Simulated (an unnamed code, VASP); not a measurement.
# DyB2C2 in two plane-wave programs

Wanted: the spread between two codes on one cell, functional and k mesh.

Main program and level: unnamed code; plane waves, with VASP 6.6.1 beside it; single point at PBE, DFT+U.

In doubt: a part-filled 4f shell, where there is one, can sit in one of many states, so energies may not be the lowest and differences between runs may mislead; derivatives with an open 4f shell can jump between states, which bears on forces and vibrations.

### Step 1. Set-up

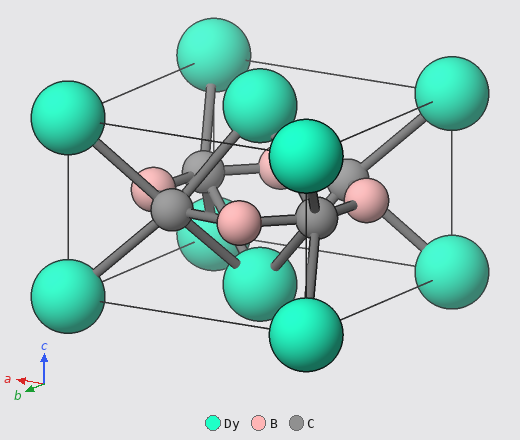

The cell as given, from a free direction (dysprosium teal, boron pink, carbon grey). Some periodic images of atoms are drawn too.

As a file:

```xyz
10
Lattice="5.3420 0.0000 0.0000 0.0000 5.3420 0.0000 0.0000 0.0000 3.5420" Properties=species:S:1:pos:R:3 pbc="T T T"
Dy    0.0000    0.0000    0.0000
Dy    2.6710    2.6710    0.0000
B     1.9445    4.6155    1.7710
B     0.7265    1.9445    1.7710
B     3.3975    0.7265    1.7710
B     4.6155    3.3975    1.7710
C     0.8707    3.5417    1.7710
C     1.8003    0.8707    1.7710
C     4.4713    1.8003    1.7710
C     3.5417    4.4713    1.7710
```

### Step 2. VASP: single point, PBE, DFT+U

With cell and atoms fixed, the geometry can't cause a difference; cores, projectors, grids and the points listed under the comparison can.

Lines of VASP's logs that name or quote its potential files are left out.

Contents of INCAR:

```
SYSTEM = DyB2C2
PREC = Normal
ENCUT = 480
EDIFF = 1E-06
NELM = 150
ISMEAR = -1
SIGMA = 0.15
LREAL = .FALSE.
ALGO = Normal
GGA = PE
NBANDS = 46
ISPIN = 2
MAGMOM = 5 5 0 0 0 0 0 0 0 0
LDAU = .TRUE.
LDAUTYPE = 2
LDAUL = 3 -1 -1
LDAUU = 6 0 0
LDAUJ = 0 0 0
LDAUPRINT = 1
LASPH = .TRUE.
LMAXMIX = 6
AMIX = 0.2
BMIX = 1E-04
AMIX_MAG = 0.8
BMIX_MAG = 1E-04
LORBIT = 11
LWAVE = .FALSE.
LCHARG = .TRUE.
KPAR = 4
```

Contents of POSCAR:

```
DyB2C2
1.0
    5.3420000000      0.0000000000      0.0000000000
    0.0000000000      5.3420000000      0.0000000000
    0.0000000000      0.0000000000      3.5420000000
Dy B C
2 4 4
Direct
    0.0000000000      0.0000000000      0.0000000000
    0.5000000000      0.5000000000      0.0000000000
    0.3640000000      0.8640000000      0.5000000000
    0.1360000000      0.3640000000      0.5000000000
    0.6360000000      0.1360000000      0.5000000000
    0.8640000000      0.6360000000      0.5000000000
    0.1630000000      0.6630000000      0.5000000000
    0.3370000000      0.1630000000      0.5000000000
    0.8370000000      0.3370000000      0.5000000000
    0.6630000000      0.8370000000      0.5000000000
```

Contents of KPOINTS:

```
Automatic mesh
0
Gamma
6 6 10
0 0 0
```

PAW data sets: Dy, B and C (PBE family, release 64).

The run is started by

```
mpirun -np 4 vasp_std
```

Numbers of over 12 decimals in the logs are rounded to 6 here.

The log of the run:

```text
[banner, memory and clock lines left out]
running    4 mpi-ranks, on    1 nodes
 distrk:  each k-point on    1 cores,    4 groups
 distr:  one band on    1 cores,    1 groups

 POSCAR found type information on POSCAR DyB C
 POSCAR found :  3 types and      10 ions
 LDA part: xc-table for (Slater+PW92), standard interpolation
 POSCAR, INCAR and KPOINTS ok, starting setup
 FFT: planning ... GRIDC
 FFT: planning ... GRID_SOFT
 FFT: planning ... GRID
 WAVECAR not read
 entering main loop
       N       E                     dE             d eps       ncg     rms          rms(c)
DAV:   1     0.521859844973E+03    0.52186E+03   -0.23693E+04 17424   0.706E+03
DAV:   2     0.494780016583E+02   -0.47238E+03   -0.42137E+03 17772   0.829E+02
DAV:   3    -0.677483118028E+02   -0.11723E+03   -0.10824E+03 17286   0.250E+02
DAV:   4    -0.821041624103E+02   -0.14356E+02   -0.13847E+02 19818   0.757E+01
DAV:   5    -0.844848012352E+02   -0.23806E+01   -0.23577E+01 21576   0.292E+01    0.573E+01
DAV:   6    -0.946283018942E+02   -0.10144E+02   -0.19041E+02 16178   0.326E+02    0.376E+02
DAV:   7    -0.877126807588E+02    0.69156E+01   -0.17950E+01 19392   0.485E+01    0.288E+02
DAV:   8    -0.863508697614E+02    0.13618E+01   -0.19410E+00 20690   0.118E+01    0.268E+02
DAV:   9    -0.887754263399E+02   -0.24246E+01   -0.75984E-01 21696   0.242E+01    0.277E+02
DAV:  10    -0.870677809557E+02    0.17076E+01   -0.26506E+01 17296   0.101E+02    0.219E+02
DAV:  11    -0.771832393150E+02    0.98845E+01   -0.10249E+01 19452   0.172E+02    0.335E+02
DAV:  12    -0.924070521379E+02   -0.15224E+02   -0.54858E+00 19846   0.316E+01    0.370E+02
DAV:  13    -0.939189467984E+02   -0.15119E+01   -0.92052E-01 21120   0.219E+01    0.360E+02
DAV:  14    -0.881922109567E+02    0.57267E+01   -0.28725E+00 18520   0.717E+01    0.310E+02
[...]
DAV:  60    -0.822176965239E+02   -0.49550E-04   -0.54091E-05 20808   0.305E-01    0.165E+00
DAV:  61    -0.822176431529E+02    0.53371E-04   -0.18040E-04 18766   0.813E-01    0.112E+00
DAV:  62    -0.822176140101E+02    0.29143E-04   -0.15383E-04 20792   0.488E-01    0.927E-01
DAV:  63    -0.822176325921E+02   -0.18582E-04   -0.89211E-05 20636   0.188E-01    0.771E-01
DAV:  64    -0.822176406006E+02   -0.80085E-05   -0.11437E-05 17586   0.186E-01    0.375E-01
DAV:  65    -0.822176475403E+02   -0.69397E-05   -0.78446E-06 14166   0.158E-01    0.395E-01
DAV:  66    -0.822176493334E+02   -0.17931E-05   -0.11460E-05 15954   0.158E-01    0.349E-01
DAV:  67    -0.822176502667E+02   -0.93334E-06   -0.27054E-06  9484   0.701E-02
   1 F= -.82217650E+02 E0= -.82145759E+02  d E =-.143782E+00  mag=    10.0845
```

OUTCAR, selected parts (step 2):

```text
ion  position               nearest neighbor table
   1  0.000  0.000  0.000-   7 2.67   8 2.67   9 2.67  10 2.67   7 2.67   8 2.67   9 2.67  10 2.67
                             3 2.73   4 2.73   5 2.73   6 2.73   3 2.73   4 2.73   5 2.73   6 2.73
   2  0.500  0.500  0.000-   7 2.67   8 2.67   9 2.67  10 2.67   7 2.67   8 2.67   9 2.67  10 2.67
                             3 2.73   4 2.73   5 2.73   6 2.73   3 2.73   4 2.73   5 2.73   6 2.73
   3  0.364  0.864  0.500-   7 1.52   8 1.60  10 1.60   5 2.05   1 2.73   2 2.73   1 2.73   2 2.73

  LATTYP: Found a simple tetragonal cell.
 ALAT       =     5.3420000000
 C/A-ratio  =     0.6630475477

 Subroutine GETGRP returns: Found 16 space group operations
 (whereof  8 operations were pure point group operations)

The static configuration has the point symmetry C_4h.
 The point group associated with its full space group is D_4h.

 Found     60 irreducible k-points:

   k-points           NKPTS =     60   k-points in BZ     NKDIM =     60   number of bands    NBANDS=     46

   dimension x,y,z NGX =    30 NGY =   30 NGZ =   20
   dimension x,y,z NGXF=    60 NGYF=   60 NGZF=   40

   ENCUT  =  480.0 eV  35.28 Ry    5.94 a.u.   9.54  9.54  6.33*2*pi/ulx,y,z

   NELECT =      68.0000    total number of electrons

 k-points in reciprocal lattice and weights: Automatic mesh
   0.00000000  0.00000000  0.00000000       0.003
   0.16666667  0.00000000  0.00000000       0.011
   0.33333333  0.00000000  0.00000000       0.011
   0.50000000  0.00000000  0.00000000       0.006
   0.16666667  0.16666667  0.00000000       0.011
   0.33333333  0.16666667  0.00000000       0.022
   0.50000000  0.16666667  0.00000000       0.011
   0.33333333  0.33333333  0.00000000       0.011
   0.50000000  0.33333333  0.00000000       0.011
[...]
0.50000000  0.33333333  0.50000000       0.011
   0.50000000  0.50000000  0.50000000       0.003

atom =   1  type =  1  l = 3

 onsite density matrix

spin component  1

  0.9989 -0.0000 -0.0002 -0.0000  0.0002  0.0000 -0.0000
 -0.0000  1.0049  0.0000  0.0000 -0.0000  0.0032 -0.0000
 -0.0002  0.0000  0.9993 -0.0000  0.0000  0.0000  0.0002
 -0.0000  0.0000 -0.0000  0.9962 -0.0000 -0.0000  0.0000
  0.0002 -0.0000  0.0000 -0.0000  0.9993  0.0000  0.0002
  0.0000  0.0032  0.0000 -0.0000  0.0000  1.0021 -0.0000
 -0.0000 -0.0000  0.0002  0.0000  0.0002 -0.0000  0.9989

spin component  2

  0.0203  0.0000 -0.0010  0.0000 -0.0003 -0.0000  0.0000
  0.0000  0.3866  0.0000  0.0000 -0.0000 -0.4678 -0.0000
 -0.0010  0.0000  0.0053 -0.0000  0.0000  0.0000 -0.0003
[...]
o =  0.9995  v = -0.4463 -0.0000  0.6441  0.0000  0.6189 -0.0000 -0.0538  0.0000  0.0000  0.0000  0.0000  0.0000  0.0000  0.0000      0.0000  0.0000  0.0000  0.0000  0.0000  0.0000  0.0000  0.0000  0.0000  0.0000  0.0000  0.0000  0.0000  0.0000
  o =  1.0000  v =  0.0000 -0.5484 -0.0000  0.0000 -0.0000 -0.8362 -0.0000  0.0000  0.0000  0.0000  0.0000  0.0000  0.0000  0.0000      0.0000  0.0000  0.0000  0.0000  0.0000  0.0000  0.0000  0.0000  0.0000  0.0000  0.0000  0.0000  0.0000  0.0000
  o =  1.0070  v =  0.0000 -0.8362  0.0000 -0.0000 -0.0000  0.5484  0.0000  0.0000  0.0000  0.0000  0.0000  0.0000  0.0000  0.0000      0.0000  0.0000  0.0000  0.0000  0.0000  0.0000  0.0000  0.0000  0.0000  0.0000  0.0000  0.0000  0.0000  0.0000

 average (electrostatic) potential at core
       1 -37.7361       2 -37.7361       3 -26.7216       4 -26.7216       5 -26.7216
       6 -26.7216       7 -48.4622       8 -48.4622       9 -48.4622      10 -48.4622

 E-fermi :   6.2693

 spin component 1
 k-point     1 :       0.0000    0.0000    0.0000
  band No.  band energies     occupation
    ...
     35       3.5144      1.00000
     36       4.2052      1.00000
     37       4.2052      1.00000
     38       4.4196      1.00000
     39       5.1971      0.99921
     40       7.0180      0.00675
     41       7.8795      0.00002
     42       7.8795      0.00002
     43       7.9159      0.00002
     44       8.5729      0.00000
    ...

 k-point     2 :       0.1667    0.0000    0.0000
  band No.  band energies     occupation
    ...
     35       3.1340      1.00000
     36       3.8588      1.00000
     37       3.8892      1.00000
     38       4.8777      0.99991
     39       5.3220      0.99819
     40       6.8297      0.02330
     41       7.3693      0.00065
     42       8.1131      0.00000
     43       8.5591      0.00000
     44       8.8591      0.00000
    ...

 k-point     3 :       0.3333    0.0000    0.0000
  band No.  band energies     occupation
    ...
     35       3.1849      1.00000
     36       3.2235      1.00000
     37       3.4788      1.00000
     38       4.8048      0.99994
     39       5.7738      0.96454
     40       7.0975      0.00399
     41       7.5828      0.00016
     42       8.2137      0.00000
     43       8.6120      0.00000
     44       8.7104      0.00000
    ...

 k-point     4 :       0.5000    0.0000    0.0000
  band No.  band energies     occupation
    ...
     34       1.6882      1.00000
     35       2.7897      1.00000
     36       2.7897      1.00000
     37       4.0916      1.00000
     38       4.0916      1.00000
     39       6.5776      0.11352
     40       6.5776      0.11352
     41       8.2856      0.00000
     42       8.2856      0.00000
     43       8.4993      0.00000
    ...

 k-point     5 :       0.1667    0.1667    0.0000
  band No.  band energies     occupation
    ...
     35       3.1451      1.00000
     36       3.2796      1.00000
     37       3.9728      1.00000
     38       5.0678      0.99967
     39       5.3849      0.99726
     40       6.8070      0.02701
     41       7.6025      0.00014
     42       8.0314      0.00001
     43       8.1178      0.00000
     44       8.6029      0.00000
    ...

 k-point     6 :       0.3333    0.1667    0.0000
  band No.  band energies     occupation
    ...
     35       2.6496      1.00000
     36       3.4515      1.00000
     37       3.6760      1.00000
     38       4.8519      0.99992
     39       5.7061      0.97713
     40       7.1597      0.00264
     41       7.4202      0.00047
     42       8.1916      0.00000
     43       8.5867      0.00000
     44       8.7886      0.00000
    ...

  Total        1.1936128      1.1936128      1.2982242      0.0000000     -0.0000000      0.0000000
  in kB       18.9198511     18.9198511     20.5780379      0.0000000     -0.0000000      0.0000000
  external PRESSURE =      19.4725800 kB  Pullay stress =       0.0000000 kB

  energy-cutoff  :      480.00
  volume of cell :      101.08
      direct lattice vectors                 reciprocal lattice vectors
     5.342000000  0.000000000  0.000000000     0.187195807  0.000000000  0.000000000
     0.000000000  5.342000000  0.000000000     0.000000000  0.187195807  0.000000000
     0.000000000  0.000000000  3.542000000     0.000000000  0.000000000  0.282326369

 POSITION                                       TOTAL-FORCE (eV/Angst)
 -----------------------------------------------------------------------------------
      0.00000      0.00000      0.00000        -0.000000     -0.000000      0.000000
      2.67100      2.67100      0.00000        -0.000000     -0.000000      0.000000
      1.94449      4.61549      1.77100         0.054613      0.054613      0.000000
      0.72651      1.94449      1.77100        -0.054613      0.054613      0.000000
      3.39751      0.72651      1.77100        -0.054613     -0.054613     -0.000000
      4.61549      3.39751      1.77100         0.054613     -0.054613     -0.000000
      0.87075      3.54175      1.77100        -0.206021     -0.206021      0.000000
      1.80025      0.87075      1.77100         0.206021     -0.206021      0.000000
      4.47125      1.80025      1.77100         0.206021      0.206021     -0.000000
      3.54175      4.47125      1.77100        -0.206021      0.206021     -0.000000
 -----------------------------------------------------------------------------------
    total drift:                                0.000000      0.000000     -0.000000

  FREE ENERGIE OF THE ION-ELECTRON SYSTEM (eV)
  ---------------------------------------------------
  free  energy   TOTEN  =       -82.2176502667 eV

  energy  without entropy=      -82.0738683778  energy(sigma->0) =      -82.14575932

 total charge
# of ion       s       p       d       f       tot
--------------------------------------------------
    1        2.076   5.867   0.697   9.053  17.694
    2        2.076   5.867   0.697   9.053  17.694
    3        0.702   1.371   0.000   0.000   2.073
    4        0.702   1.371   0.000   0.000   2.073
    5        0.702   1.371   0.000   0.000   2.073
    6        0.702   1.371   0.000   0.000   2.073
    7        0.847   1.704   0.000   0.000   2.551
    8        0.847   1.704   0.000   0.000   2.551
    9        0.847   1.704   0.000   0.000   2.551
   10        0.847   1.704   0.000   0.000   2.551
--------------------------------------------------
tot         10.349  24.035   1.395  18.105  53.884

 magnetization (x)
# of ion       s       p       d       f       tot
--------------------------------------------------
    1        0.003  -0.059   0.058   4.933   4.935
    2        0.003  -0.059   0.058   4.933   4.935
    3       -0.001  -0.000   0.000   0.000  -0.001
    4       -0.001  -0.000   0.000   0.000  -0.001
    5       -0.001  -0.000   0.000   0.000  -0.001
    6       -0.001  -0.000   0.000   0.000  -0.001
    7       -0.001  -0.008   0.000   0.000  -0.009
    8       -0.001  -0.008   0.000   0.000  -0.009
    9       -0.001  -0.008   0.000   0.000  -0.009
   10       -0.001  -0.008   0.000   0.000  -0.009
--------------------------------------------------
tot         -0.002  -0.150   0.117   9.865   9.830

[... 6 further parts left out ...]
```

The run ends at a pressure of 1.95 GPa, with forces up to 0.29 eV/Å.

(Part 1 of 2 ends here.)

[Lines on the potential files, build, host, timing and source positions are cut from VASP's logs without a mark.]

[Logs are printed without paths, hosts, clocks, repeated set-up lines and the standing remarks that a program may print on its own settings, such as how far it seeks lower states.]

[Hosts, paths, dates, database ids (printed as entryN), source tags and the programs' standing remarks are cut or masked in the printed files.]
